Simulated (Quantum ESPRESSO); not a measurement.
**Band-structure run of WC**

System: WC (P-6m2, 2 atoms in the cell).
Method: Kohn-Sham DFT of a periodic cell, r2SCAN, SG15 PBE 1.2, no spin polarisation (Quantum ESPRESSO 7.5).

The structure derives from an entry of the Crystallography Open Database.

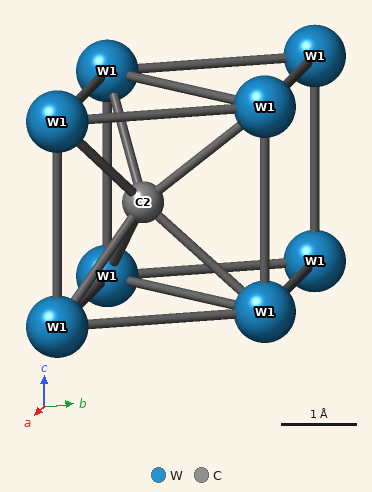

*The structure (ball-and-stick view of the cell of the calculation, seen slightly off an axis; atoms are numbered from 1 in the order of the input).*

Near neighbours in the crystal (not all of them lie inside the picture): W has 6 C at 2.20 Å and 8 W at 2.84 to 2.91 Å; C has 6 W at 2.20 Å.

**The input**
```
&CONTROL
  calculation = 'scf'
  prefix = 'pwscf'
  outdir = './tmp'
  pseudo_dir = './pseudo'
  tprnfor = .true.
  tstress = .true.
  disk_io = 'low'
/
&SYSTEM
  ibrav = 0
  celldm(1) = 8
  nat = 2
  ntyp = 2
  ecutwfc = 88
  nbnd = 24
  input_dft = 'r2scan'
  occupations = 'smearing'
  smearing = 'fd'
  degauss = 0.00367493
  nosym = .true.
/
&ELECTRONS
  conv_thr = 1d-08
  electron_maxstep = 120
  mixing_beta = 0.5
/
ATOMIC_SPECIES
W    183.8400 W_ONCV_PBE-1.2.upf
C     12.0110 C_ONCV_PBE-1.2.upf
CELL_PARAMETERS alat
  0.6865611226531   0.0000000000000   0.0000000000000
 -0.3432805613266   0.5945793734685   0.0000000000000
  0.0000000000000   0.0000000000000   0.6700496406392
ATOMIC_POSITIONS crystal
W      0.0000000000    0.0000000000    0.0000000000
C      0.6666666667    0.3333333333    0.5000000000
K_POINTS automatic
8 8 7 0 0 0
```

**File pp_density.in**
```
&INPUTPP
  prefix = 'pwscf'
  outdir = './tmp'
  filplot = 'density.dat'
  plot_num = 0
/
&PLOT
  nfile = 1
  filepp(1) = 'density.dat'
  iflag = 3
  output_format = 6
  fileout = 'density.cube'
/
```

**File pp_potential.in**
```
&INPUTPP
  prefix = 'pwscf'
  outdir = './tmp'
  filplot = 'potential.dat'
  plot_num = 11
/
&PLOT
  nfile = 1
  filepp(1) = 'potential.dat'
  iflag = 3
  output_format = 6
  fileout = 'potential.cube'
/
```

**File pp_elf.in**
```
&INPUTPP
  prefix = 'pwscf'
  outdir = './tmp'
  filplot = 'elf.dat'
  plot_num = 8
/
&PLOT
  nfile = 1
  filepp(1) = 'elf.dat'
  iflag = 3
  output_format = 6
  fileout = 'elf.cube'
/
```

**File bands.in**
```
&CONTROL
  calculation = 'bands'
  prefix = 'pwscf'
  outdir = './tmp'
  pseudo_dir = './pseudo'
  disk_io = 'low'
  verbosity = 'high'
/
&SYSTEM
  ibrav = 0
  celldm(1) = 8
  nat = 2
  ntyp = 2
  ecutwfc = 88
  nbnd = 24
  input_dft = 'r2scan'
  occupations = 'smearing'
  smearing = 'fd'
  degauss = 0.00367493
  nosym = .true.
/
&ELECTRONS
  conv_thr = 1d-08
  electron_maxstep = 120
  mixing_beta = 0.5
  diago_full_acc = .true.
  startingwfc = 'random'
/
ATOMIC_SPECIES
W    183.8400 W_ONCV_PBE-1.2.upf
C     12.0110 C_ONCV_PBE-1.2.upf
CELL_PARAMETERS alat
  0.6865611226531   0.0000000000000   0.0000000000000
 -0.3432805613266   0.5945793734685   0.0000000000000
  0.0000000000000   0.0000000000000   0.6700496406392
ATOMIC_POSITIONS crystal
W      0.0000000000    0.0000000000    0.0000000000
C      0.6666666667    0.3333333333    0.5000000000
K_POINTS crystal
60
 0.0000000000  0.0000000000  0.0000000000 1
 0.0833333333  0.0000000000  0.0000000000 1
 0.1666666667  0.0000000000  0.0000000000 1
 0.2500000000  0.0000000000  0.0000000000 1
 0.3333333333  0.0000000000  0.0000000000 1
 0.4166666667  0.0000000000  0.0000000000 1
 0.5000000000  0.0000000000  0.0000000000 1
 0.4444444444  0.1111111111  0.0000000000 1
 0.3888888889  0.2222222222  0.0000000000 1
 0.3333333333  0.3333333333  0.0000000000 1
 0.2916666667  0.2916666667  0.0000000000 1
 0.2500000000  0.2500000000  0.0000000000 1
 0.2083333333  0.2083333333  0.0000000000 1
 0.1666666667  0.1666666667  0.0000000000 1
 0.1250000000  0.1250000000  0.0000000000 1
 0.0833333333  0.0833333333  0.0000000000 1
 0.0416666667  0.0416666667  0.0000000000 1
 0.0000000000  0.0000000000  0.0000000000 1
 0.0000000000  0.0000000000  0.0833333333 1
 0.0000000000  0.0000000000  0.1666666667 1
 0.0000000000  0.0000000000  0.2500000000 1
 0.0000000000  0.0000000000  0.3333333333 1
 0.0000000000  0.0000000000  0.4166666667 1
 0.0000000000  0.0000000000  0.5000000000 1
 0.0714285714  0.0000000000  0.5000000000 1
 0.1428571429  0.0000000000  0.5000000000 1
 0.2142857143  0.0000000000  0.5000000000 1
 0.2857142857  0.0000000000  0.5000000000 1
 0.3571428571  0.0000000000  0.5000000000 1
 0.4285714286  0.0000000000  0.5000000000 1
 0.5000000000  0.0000000000  0.5000000000 1
 0.4583333333  0.0833333333  0.5000000000 1
 0.4166666667  0.1666666667  0.5000000000 1
 0.3750000000  0.2500000000  0.5000000000 1
 0.3333333333  0.3333333333  0.5000000000 1
 0.2962962963  0.2962962963  0.5000000000 1
 0.2592592593  0.2592592593  0.5000000000 1
 0.2222222222  0.2222222222  0.5000000000 1
 0.1851851852  0.1851851852  0.5000000000 1
 0.1481481481  0.1481481481  0.5000000000 1
 0.1111111111  0.1111111111  0.5000000000 1
 0.0740740741  0.0740740741  0.5000000000 1
 0.0370370370  0.0370370370  0.5000000000 1
 0.0000000000  0.0000000000  0.5000000000 1
 0.5000000000  0.0000000000  0.5000000000 1
 0.5000000000  0.0000000000  0.4285714286 1
 0.5000000000  0.0000000000  0.3571428571 1
 0.5000000000  0.0000000000  0.2857142857 1
 0.5000000000  0.0000000000  0.2142857143 1
 0.5000000000  0.0000000000  0.1428571429 1
 0.5000000000  0.0000000000  0.0714285714 1
 0.5000000000  0.0000000000  0.0000000000 1
 0.3333333333  0.3333333333  0.0000000000 1
 0.3333333333  0.3333333333  0.0714285714 1
 0.3333333333  0.3333333333  0.1428571429 1
 0.3333333333  0.3333333333  0.2142857143 1
 0.3333333333  0.3333333333  0.2857142857 1
 0.3333333333  0.3333333333  0.3571428571 1
 0.3333333333  0.3333333333  0.4285714286 1
 0.3333333333  0.3333333333  0.5000000000 1
```

Command:
```bash
OMP_NUM_THREADS=1 mpirun -n 2 pw.x -nk 2 -in pw.in > pw.out
OMP_NUM_THREADS=1 mpirun -n 1 pp.x -in pp_density.in > pp_density.out
OMP_NUM_THREADS=1 mpirun -n 1 pp.x -in pp_potential.in > pp_potential.out
OMP_NUM_THREADS=1 mpirun -n 1 pp.x -in pp_elf.in > pp_elf.out
OMP_NUM_THREADS=1 mpirun -n 2 pw.x -nk 2 -in bands.in > bands.out
```

**What the program printed**
```
This program is part of the open-source Quantum ESPRESSO suite
     for quantum simulation of materials; please cite
         "P. Giannozzi et al., J. Phys.:Condens. Matter 21 395502 (2009);
         "P. Giannozzi et al., J. Phys.:Condens. Matter 29 465901 (2017);
         "P. Giannozzi et al., J. Chem. Phys. 152 154105 (2020);
          URL
     in publications or presentations arising from this work. More details at

     IMPORTANT: XC functional enforced from input :
     Exchange-correlation= R2SCAN
                           (   0   0   0   0   0 497 498)
     Any further DFT definition will be discarded
     Please, verify this is what you really want

     K-points division:     npool     =       2
     Subspace diagonalization in iterative solution of the eigenvalue problem:
     a serial algorithm will be used

     G-vector sticks info
     --------------------
     sticks:   dense  smooth     PW     G-vecs:    dense   smooth      PW
     Sum         745     745    241                15597    15597    2851

     Using Slab Decomposition

     bravais-lattice index     =            0
     lattice parameter (alat)  =       8.0000  a.u.
     unit-cell volume          =     140.0445 (a.u.)^3
     number of atoms/cell      =            2
     number of atomic types    =            2
     number of electrons       =        32.00
     number of Kohn-Sham states=           24
     kinetic-energy cutoff     =      88.0000  Ry
     charge density cutoff     =     352.0000  Ry
     scf convergence threshold =      1.0E-08
     mixing beta               =       0.5000
     number of iterations used =            8  plain     mixing
     Exchange-correlation= R2SCAN
                           (   0   0   0   0   0 497 498)

     celldm(1)=   8.000000  celldm(2)=   0.000000  celldm(3)=   0.000000
     celldm(4)=   0.000000  celldm(5)=   0.000000  celldm(6)=   0.000000

     crystal axes: (cart. coord. in units of alat)
               a(1) = (   0.686561   0.000000   0.000000 )
               a(2) = (  -0.343281   0.594579   0.000000 )
               a(3) = (   0.000000   0.000000   0.670050 )

     reciprocal axes: (cart. coord. in units 2 pi/alat)
               b(1) = (  1.456535  0.840931 -0.000000 )
               b(2) = (  0.000000  1.681861  0.000000 )
               b(3) = (  0.000000 -0.000000  1.492427 )

     PseudoPot. # 1 for W  read from file:
     W_ONCV_PBE-1.2.upf
     Pseudo is Norm-conserving, Zval = 28.0
     Generated using ONCVPSP code by D. R. Hamann
     Using radial grid of  602 points,  8 beta functions with:
                l(1) =   0
                l(2) =   0
                l(3) =   1
                l(4) =   1
                l(5) =   2
                l(6) =   2
                l(7) =   3
                l(8) =   3

     PseudoPot. # 2 for C  read from file:
     C_ONCV_PBE-1.2.upf
     Pseudo is Norm-conserving, Zval =  4.0
     Generated using ONCVPSP code by D. R. Hamann
     Using radial grid of  602 points,  4 beta functions with:
                l(1) =   0
                l(2) =   0
                l(3) =   1
                l(4) =   1

     atomic species   valence    mass     pseudopotential
     W                28.00   183.84000     W ( 1.00)
     C                 4.00    12.01100     C ( 1.00)

     No symmetry found

   Cartesian axes

     site n.     atom                  positions (alat units)
         1        W      tau(   1) = (   0.0000000   0.0000000   0.0000000  )
         2        C      tau(   2) = (   0.3432806   0.1981931   0.3350248  )

     number of k points=   226  Fermi-Dirac smearing, width (Ry)=  0.0037

     Number of k-points >= 100: set verbosity='high' to print them.

     Dense  grid:    15597 G-vectors     FFT dimensions: (  36,  36,  36)

     WARNING: libxc functional with ID  497 depends
      on external parameters: check the user_guide of
      QE if you need to modify them or to check their
      default values.

     WARNING: libxc functional with ID  498 depends
      on external parameters: check the user_guide of
      QE if you need to modify them or to check their
      default values.

     Initial potential from superposition of free atoms

     starting charge      31.9260, renormalised to      32.0000
     Starting wfcs are random

     Self-consistent Calculation

     iteration #  1     ecut=    88.00 Ry     beta= 0.50
     Davidson diagonalization with overlap
     ethr =  1.00E-02,  avg # of iterations =  8.8

     total energy              =    -553.88169690 Ry
     estimated scf accuracy    <      48.22886443 Ry

     iteration #  2     ecut=    88.00 Ry     beta= 0.50
     Davidson diagonalization with overlap
     ethr =  1.00E-02,  avg # of iterations =  1.0

     total energy              =    -554.11806589 Ry
     estimated scf accuracy    <      16.53137942 Ry

     iteration #  3     ecut=    88.00 Ry     beta= 0.50
     Davidson diagonalization with overlap
     ethr =  1.00E-02,  avg # of iterations =  1.0

     total energy              =    -554.08827688 Ry
     estimated scf accuracy    <       1.86419527 Ry

     iteration #  4     ecut=    88.00 Ry     beta= 0.50
     Davidson diagonalization with overlap
     ethr =  5.83E-03,  avg # of iterations =  1.0

     total energy              =    -554.22084118 Ry
     estimated scf accuracy    <       0.00946412 Ry

     iteration #  5     ecut=    88.00 Ry     beta= 0.50
     Davidson diagonalization with overlap
     ethr =  2.96E-05,  avg # of iterations =  3.4

     total energy              =    -554.22202321 Ry
     estimated scf accuracy    <       0.00341558 Ry

     iteration #  6     ecut=    88.00 Ry     beta= 0.50
     Davidson diagonalization with overlap
     ethr =  1.07E-05,  avg # of iterations =  1.2

     total energy              =    -554.22201203 Ry
     estimated scf accuracy    <       0.00320483 Ry

     iteration #  7     ecut=    88.00 Ry     beta= 0.50
     Davidson diagonalization with overlap
     ethr =  1.00E-05,  avg # of iterations =  1.0

     total energy              =    -554.22203636 Ry
     estimated scf accuracy    <       0.00000844 Ry

     iteration #  8     ecut=    88.00 Ry     beta= 0.50
     Davidson diagonalization with overlap
     ethr =  2.64E-08,  avg # of iterations =  2.4

     total energy              =    -554.22203718 Ry
     estimated scf accuracy    <       0.00000042 Ry

     iteration #  9     ecut=    88.00 Ry     beta= 0.50
     Davidson diagonalization with overlap
     ethr =  1.32E-09,  avg # of iterations =  2.0

     total energy              =    -554.22203724 Ry
     estimated scf accuracy    <       0.00000019 Ry

     iteration # 10     ecut=    88.00 Ry     beta= 0.50
     Davidson diagonalization with overlap
     ethr =  5.88E-10,  avg # of iterations =  1.0

     End of self-consistent calculation

     Number of k-points >= 100: set verbosity='high' to print the bands.

     the Fermi energy is    30.1013 ev

!    total energy              =    -554.22203724 Ry
     estimated scf accuracy    <          6.6E-09 Ry
     smearing contrib. (-TS)   =      -0.00014956 Ry
     internal energy E=F+TS    =    -554.22188768 Ry

     The total energy is F=E-TS. E is the sum of the following terms:
     one-electron contribution =    -148.34248339 Ry
     hartree contribution      =     110.19859546 Ry
     xc contribution           =     -45.07557659 Ry
     ewald contribution        =    -471.00242316 Ry

     convergence has been achieved in  10 iterations

     Forces acting on atoms (cartesian axes, Ry/au):

     atom    1 type  1   force =     0.00000061   -0.00000018    0.00000005
     atom    2 type  2   force =    -0.00000061    0.00000018   -0.00000005

     Total force =     0.000001     Total SCF correction =     0.000053
     SCF correction compared to forces is large: reduce conv_thr to get better values

     Computing stress (Cartesian axis) and pressure

          total   stress  (Ry/bohr**3)                   (kbar)     P=      -89.78
  -0.00051425   0.00000002  -0.00000000          -75.65        0.00       -0.00
   0.00000002  -0.00051423  -0.00000000            0.00      -75.65       -0.00
  -0.00000000  -0.00000000  -0.00080238           -0.00       -0.00     -118.03

=------------------------------------------------------------------------------=
   JOB DONE.
=------------------------------------------------------------------------------=
```

**File pp_elf.out**
```
This program is part of the open-source Quantum ESPRESSO suite
     for quantum simulation of materials; please cite
         "P. Giannozzi et al., J. Phys.:Condens. Matter 21 395502 (2009);
         "P. Giannozzi et al., J. Phys.:Condens. Matter 29 465901 (2017);
         "P. Giannozzi et al., J. Chem. Phys. 152 154105 (2020);
          URL
     in publications or presentations arising from this work. More details at

     ./tmp/pwscf.save/

     WARNING: libxc functional with ID  497 depends
      on external parameters: check the user_guide of
      QE if you need to modify them or to check their
      default values.

     WARNING: libxc functional with ID  498 depends
      on external parameters: check the user_guide of
      QE if you need to modify them or to check their
      default values.

     IMPORTANT: XC functional enforced from input :
     Exchange-correlation= R2SCAN
                           (   0   0   0   0   0 497 498)
     Any further DFT definition will be discarded
     Please, verify this is what you really want

     G-vector sticks info
     --------------------
     sticks:   dense  smooth     PW     G-vecs:    dense   smooth      PW
     Sum         745     745    241                15597    15597    2851

     Using Slab Decomposition

     Reading meta-gga kinetic term

     Calling punch_plot, plot_num =   8
     Message from routine do_elf_kin:
     elf/kin + US not fully implemented
     Writing data to file  elf.dat
     Reading data from file  elf.dat

     Writing data to be plotted to file elf.cube
     Plot Type: 3D                     Output format: Gaussian cube

=------------------------------------------------------------------------------=
   JOB DONE.
=------------------------------------------------------------------------------=
```

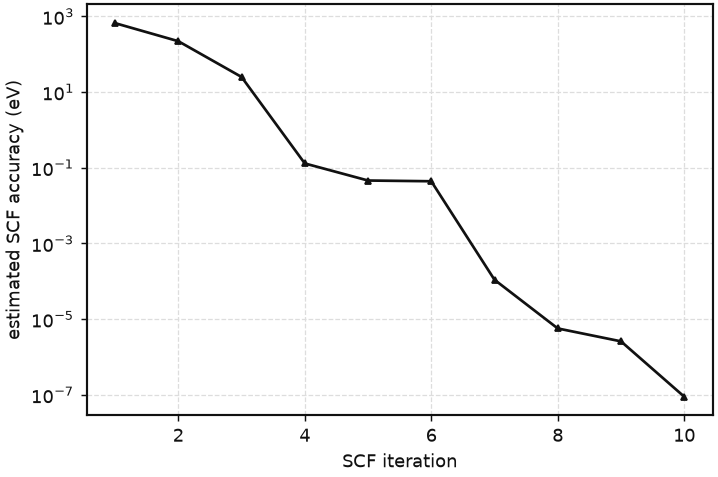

*Convergence of the self-consistent field: estimated SCF accuracy against the iteration.*

The field takes 10 iterations in all.

**Results in brief**

```tsv
quantity	value
outcome	converged
space group (tolerance 0.01 Å)	P-6m2 (187)
electrons treated	32
free energy	−7540.5750 eV
Fermi energy of the self-consistent step	30.101 eV
gap on the k-point mesh	none (metallic)
pressure	−8.98 GPa
largest force (length of the vector)	under 0.001 eV/Å
hardware	2 threads of AMD EPYC (Zen 5), 32 GiB of memory available, shared host
wall time	1.7 min (CPU time 3.4 min)
peak memory	0.3 GiB
```

**Remarks**

Further notes kept with the run: potentials made for another functional. Notes on the run: SCF correction compared to forces is large. Points of doubt noted for this run: coarse mesh; potentials made for another functional. Spin–orbit coupling is left out, which matters for W. The cell is under a tension of 9.0 GPa at this level, so it is not at its equilibrium volume.
